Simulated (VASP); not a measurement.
# TaAu: single-point calculation (part 1 of 2)

The run: single-point calculation of TaAu (slab, 6 atoms in the cell). Method and program: Kohn-Sham DFT of a periodic cell, PBE, VASP PAW PBE potentials, recommended, no spin polarisation (VASP 6.6.1).

The structure derives from a Materials Project entry. It belongs to a series of runs on one base structure; here: scf = ALGO=Normal IMIX=4 AMIX=0.05 BMIX=1.0 MAXMIX=-45 NELMDL=-5 EDIFF=1e-06 NELM=80 empty=6; the (0 0 1) slab of TaAu, cut from the database cell, not relaxed.

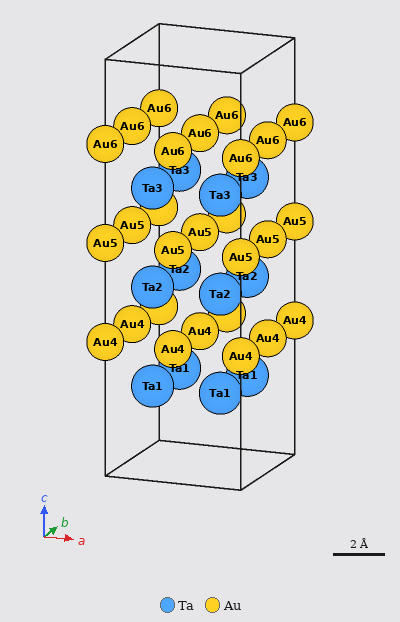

The input geometry (spheres-only view of the 2 × 2 repeat of the cell, with the vacuum cut short, seen slightly off an axis; atoms are numbered from 1 in the order of the input).

INCAR:
```
SYSTEM = TaAu
  PREC = Accurate
  ENCUT = 520
  EDIFF = 1E-6
  ISMEAR = 0
  SIGMA = 0.05
  LREAL = .False.
  LASPH = .True.
  NELM = 80
  ALGO = Normal
  ISIF = 2
  LWAVE = .False.
  LCHARG = .False.
  LDIPOL = .True.
  IDIPOL = 3
  DIPOL = 0.5 0.5 0.500
  GGA = PE
  IMIX = 4
  AMIX = 0.05
  BMIX = 1.0
  MAXMIX = -45
  NELMDL = -5
  NBANDS = 39
```

KPOINTS:
```
Automatic mesh
0
Gamma
  6 6 1
  0 0 0
```

POSCAR:
```
TaAu
1.0
    2.9136429400      0.0000000000      0.0000000000
    0.0000000000      2.9136429400      0.0000000000
    0.0000000000      0.0000000000     25.2466412000
Ta Au
3 3
Direct
    0.5000000000      0.5000000000      0.2970692196
    0.5000000000      0.5000000000      0.4594138439
    0.5000000000      0.5000000000      0.6217584682
    0.0000000000      0.0000000000      0.3782415318
    0.0000000000      0.0000000000      0.5405861561
    0.0000000000      0.0000000000      0.7029307804
```

Machine: 1 thread of Intel Xeon (Sapphire Rapids), 192 GiB of memory available, shared host.

Run as:
```bash
cat potpaw_PBE.64/Ta_pv/POTCAR potpaw_PBE.64/Au/POTCAR > POTCAR
mpirun -np 1 vasp_std > vasp.out
```

OSZICAR:
```
N       E                     dE             d eps       ncg     rms          rms(c)
DAV:   1     0.531643459939E+03    0.53164E+03   -0.34764E+04   876   0.154E+03
DAV:   2    -0.207437385987E+02   -0.55239E+03   -0.53682E+03   904   0.379E+02
DAV:   3    -0.461880140851E+02   -0.25444E+02   -0.24631E+02   963   0.700E+01
DAV:   4    -0.471832167362E+02   -0.99520E+00   -0.98184E+00  1056   0.128E+01
DAV:   5    -0.472185877645E+02   -0.35371E-01   -0.35298E-01  1067   0.217E+00    0.246E+01
DAV:   6    -0.482964336255E+02   -0.10778E+01   -0.23103E+01  1097   0.141E+01    0.236E+01
DAV:   7    -0.476037839956E+02    0.69265E+00   -0.21024E+01  1088   0.186E+01    0.231E+01
DAV:   8    -0.452518240324E+02    0.23520E+01   -0.60322E+00   994   0.131E+01    0.160E+01
DAV:   9    -0.441562285235E+02    0.10956E+01   -0.14185E+01   992   0.164E+01    0.141E+01
DAV:  10    -0.439391437184E+02    0.21708E+00   -0.98478E-01   933   0.417E+00    0.133E+01
DAV:  11    -0.435950855029E+02    0.34406E+00   -0.33046E-01   986   0.278E+00    0.103E+01
DAV:  12    -0.437332708164E+02   -0.13819E+00   -0.26292E+00  1000   0.695E+00    0.622E+00
DAV:  13    -0.432246886198E+02    0.50858E+00   -0.33789E+00   960   0.493E+00    0.277E+00
DAV:  14    -0.432152826983E+02    0.94059E-02   -0.39349E-01   970   0.304E+00    0.173E+00
DAV:  15    -0.431980429539E+02    0.17240E-01   -0.26677E-01   993   0.218E+00    0.138E+00
DAV:  16    -0.432258272668E+02   -0.27784E-01   -0.24683E-02  1040   0.547E-01    0.155E+00
DAV:  17    -0.431505724437E+02    0.75255E-01   -0.21792E-01   978   0.202E+00    0.103E+00
DAV:  18    -0.431492830923E+02    0.12894E-02   -0.28169E-02   954   0.904E-01    0.863E-01
DAV:  19    -0.431460631039E+02    0.32200E-02   -0.15010E-02   953   0.613E-01    0.668E-01
DAV:  20    -0.431396461462E+02    0.64170E-02   -0.26275E-02   938   0.767E-01    0.417E-01
DAV:  21    -0.431400570374E+02   -0.41089E-03   -0.63812E-03   930   0.365E-01    0.372E-01
DAV:  22    -0.431384979175E+02    0.15591E-02   -0.37250E-03   938   0.314E-01    0.247E-01
DAV:  23    -0.431384633078E+02    0.34610E-04   -0.30673E-03   969   0.243E-01    0.241E-01
DAV:  24    -0.431380005043E+02    0.46280E-03   -0.14198E-03   916   0.235E-01    0.192E-01
DAV:  25    -0.431379798716E+02    0.20633E-04   -0.29101E-04   938   0.753E-02    0.176E-01
DAV:  26    -0.431378839970E+02    0.95875E-04   -0.53102E-04   979   0.126E-01    0.140E-01
DAV:  27    -0.431377094695E+02    0.17453E-03   -0.59686E-04   954   0.124E-01    0.830E-02
DAV:  28    -0.431376912463E+02    0.18223E-04   -0.73596E-05   932   0.369E-02    0.738E-02
DAV:  29    -0.431376913362E+02   -0.89987E-07   -0.24833E-05   993   0.330E-02    0.679E-02
DAV:  30    -0.431376539319E+02    0.37404E-04   -0.56895E-05   962   0.376E-02    0.426E-02
DAV:  31    -0.431376469666E+02    0.69652E-05   -0.12449E-05   908   0.171E-02    0.386E-02
DAV:  32    -0.431376442278E+02    0.27389E-05   -0.14312E-06   619   0.666E-03    0.354E-02
DAV:  33    -0.431376372594E+02    0.69683E-05   -0.82704E-06   880   0.125E-02    0.241E-02
DAV:  34    -0.431376326100E+02    0.46494E-05   -0.61883E-06   655   0.128E-02    0.160E-02
DAV:  35    -0.431376315073E+02    0.11027E-05   -0.25048E-06   690   0.809E-03    0.130E-02
DAV:  36    -0.431376290131E+02    0.24942E-05   -0.28874E-06   600   0.688E-03    0.779E-03
DAV:  37    -0.431376279712E+02    0.10419E-05   -0.24992E-06   638   0.675E-03    0.392E-03
DAV:  38    -0.431376279912E+02   -0.19964E-07   -0.23726E-07   411   0.250E-03
   1 F= -.43137628E+02 E0= -.43133940E+02  d E =-.737656E-02
```

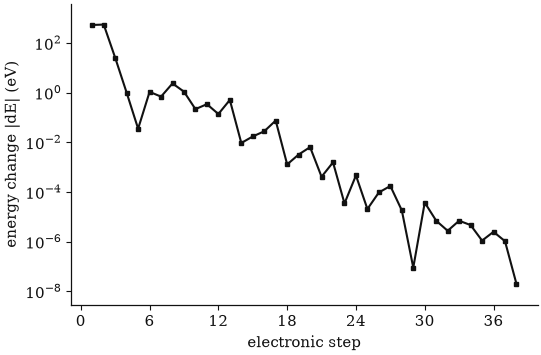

Convergence of the self-consistent field: energy change |dE| against the electronic step. It takes 38 electronic steps. The density is held fixed in the first few steps, and dE rises again when its update begins.

Parts of OUTCAR:
```
SYSTEM = TaAu
   PREC = Accurate
   ENCUT = 520
   EDIFF = 1E-6
   ISMEAR = 0
   LREAL = .False.
   LASPH = .True.
   NELM = 80
   ISIF = 2
   GGA = PE
   IMIX = 4
   AMIX = 0.05
   NELMDL = -5

 Found     10 irreducible k-points:

 Following reciprocal coordinates:
            Coordinates               Weight
  0.000000  0.000000  0.000000      1.000000
  0.166667  0.000000  0.000000      4.000000
  0.333333  0.000000  0.000000      4.000000
  0.500000  0.000000  0.000000      2.000000
  0.166667  0.166667  0.000000      4.000000
  0.333333  0.166667  0.000000      8.000000
   k-points           NKPTS =     10   k-points in BZ     NKDIM =     10   number of bands    NBANDS=     39
   number of dos      NEDOS =    301   number of ions     NIONS =      6
   total plane-waves  NPLWV = 110592
   dimension x,y,z NGX =    24 NGY =   24 NGZ =  192
   dimension x,y,z NGXF=    48 NGYF=   48 NGZF=  384
   ions per type =               3   3
   NGX,Y,Z   is equivalent  to a cutoff of  13.69, 13.69, 12.64 a.u.
   NGXF,Y,Z  is equivalent  to a cutoff of  27.39, 27.39, 25.29 a.u.
 SYSTEM =  TaAu
   PREC   = accura    normal or accurate (medium, high low for compatibility)
   ISTART =      0    job   : 0-new  1-cont  2-samecut
   ICHARG =      2    charge: 1-file 2-atom 10-const
   ISPIN  =      1    spin polarized calculation?
   LNONCOLLINEAR =      F non collinear calculations
   LSORBIT =      F    spin-orbit coupling
   LASPH  =      T    aspherical Exc in radial PAW
   ENCUT  =  520.0 eV  38.22 Ry    6.18 a.u.   5.42  5.42 46.94*2*pi/ulx,y,z
   NELM   =     80;   NELMIN=  2; NELMDL= -5     # of ELM steps
   EDIFF  = 0.1E-05   stopping-criterion for ELM
   LREAL  =      F    real-space projection
   EDIFFG = 0.1E-04   stopping-criterion for IOM
   NSW    =      0    number of steps for IOM
   IBRION =     -1    ionic relax: 0-MD 1-quasi-New 2-CG
   NFREE  =      0    steps in history (QN), initial steepest desc. (CG)
   ISIF   =      2    stress and relaxation
   ISYM   =      2    0-nonsym 1-usesym 2-fastsym
   POTIM  = 0.5000    time-step for ionic-motion
   TEBEG  =    0.0;   TEEND  =   0.0 temperature during run
   PSTRESS=    0.0 pullay stress
   NELECT =      66.0000    total number of electrons
   NUPDOWN=      -1.0000    fix difference up-down
   EMIN   =  10.00;   EMAX   =-10.00  energy-range for DOS
   EFERMI =   0.00;   METHOD = LEGACY
   ISMEAR =     0;   SIGMA  =   0.05  broadening in eV -4-tet -1-fermi 0-gaus
   EFERMI_NEDOS =   21; number of points for ismear=-14 and -15
   IALGO  =     38    algorithm
   IMIX   =      4    mixing-type and parameters
     AMIX     =   0.05;   BMIX     =  1.00
     AMIX_MAG =   0.20;   BMIX_MAG =  1.00
  volume/ion in A,a.u.               =      35.72       241.06
  Fermi-wavevector in a.u.,A,eV,Ry     =   1.105514  2.089118 16.628498  1.222160
  Thomas-Fermi vector in A             =   2.242002
   LORBIT       =      0    0 simple, 1 ext, 2 COOP (PROOUT), +10 PAW based schemes
   GGA     = PE    functional components
   LHFCALC =     F    Hartree Fock is set to
   AEXX    =    0.0000 exact exchange contribution
   IVDW    =     0    specifies the selected vdW correction
   LEPSILON=     F    determine dielectric tensor
   LRPA    =     F    only Hartree local field effects (RPA)
 non-spin polarized calculation
 Gauss-broadening in eV      SIGMA  =   0.05
  energy-cutoff  :      520.00
  volume of cell :      214.33
 maximum number of plane-waves:      5861
 NGX is ok and might be reduce to    24
   NGX = 11   NGY = 11   NGZ = 93

 dipolmoment           0.000000      0.000000      0.071112 electrons x Angstroem

 number of electron      66.0000005 magnetization

 dipolmoment           0.000000      0.000000     -0.039237 electrons x Angstroem

 Free energy of the ion-electron system (eV)
  ---------------------------------------------------
  ext. energy  EPLUGINS =         0.00000000
  ---------------------------------------------------
  free energy    TOTEN  =       -43.13762799 eV

  energy without entropy =      -43.13025143  energy(sigma->0) =      -43.13393971

 E-fermi :   1.7165     XC(G=0):  -7.0244     alpha+bet : -6.6765

 val. band max:        1.6627809802   @ k =   0.5000   0.1667   0.0000
 cond. band min:       1.7449567135   @ k =   0.3333   0.1667   0.0000
 fundamental gap:      0.0821757333
 Fermi energy:         1.7165104289

 k-point     1 :       0.0000    0.0000    0.0000
  band No.  band energies     occupation
      1     -33.2835      2.00000
      2     -33.2775      2.00000
      3     -33.2160      2.00000
      4     -32.6462      2.00000
      5     -32.6462      2.00000
      6     -32.5780      2.00000
      7     -32.5780      2.00000
      8     -32.5119      2.00000
      9     -32.5119      2.00000
     10      -7.8262      2.00000
     11      -7.0013      2.00000
     12      -5.9032      2.00000
     13      -5.2052      2.00000
     14      -5.1480      2.00000
     15      -5.0095      2.00000
     16      -4.7479      2.00000
     17      -4.3589      2.00000
     18      -4.3254      2.00000
     19      -2.9851      2.00000
     20      -2.9851      2.00000
     21      -2.8311      2.00000
     22      -2.8311      2.00000
     23      -2.4695      2.00000
     24      -2.0734      2.00000
     25      -2.0734      2.00000
     26      -2.0087      2.00000
     27      -1.9677      2.00000
     28      -1.2456      2.00000
     29      -0.9209      2.00000
     30      -0.4774      2.00000
     31      -0.2552      2.00000
     32       0.0105      2.00000
     33       0.5570      2.00000
     34       1.4960      2.00000
     35       2.1132      0.00000
     36       2.5742      0.00000
     37       2.9658      0.00000
     38       3.8065      0.00000
     39       3.8065      0.00000
```

Timing: the PBE single point behind this (6 atoms in its input) took 4.1 min of wall time on one MPI rank of Intel Xeon Platinum 8488C (Sapphire Rapids). The machine was shared, so the time is rough.
